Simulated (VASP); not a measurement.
# Infrared lines of GaP

GaP, cubic, space group F4̄3m (No. 216), with a = 5.435 Å. The modes were computed with PBEsol in VASP, at the computed lattice constants. Each line is drawn with a width of 12 cm⁻¹, chosen for the plot; the lines are those of transverse modes, and the longitudinal ones of polar modes lie higher.

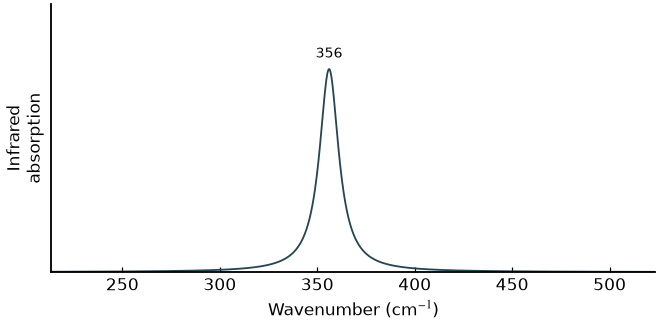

With two atoms in the primitive cell there are 3 optical modes. The two transverse ones lie at 356.1 cm⁻¹; the longitudinal one is lifted by its electric field.

Cost of the run (VASP, DFPT phonons and dielectric response, PBEsol, GaP, 2 atoms, k-mesh 8×8×8, cutoff 450 eV): 2.6 min of wall time on 2 MPI ranks of Intel Xeon 6975P-C (Granite Rapids), shared host.
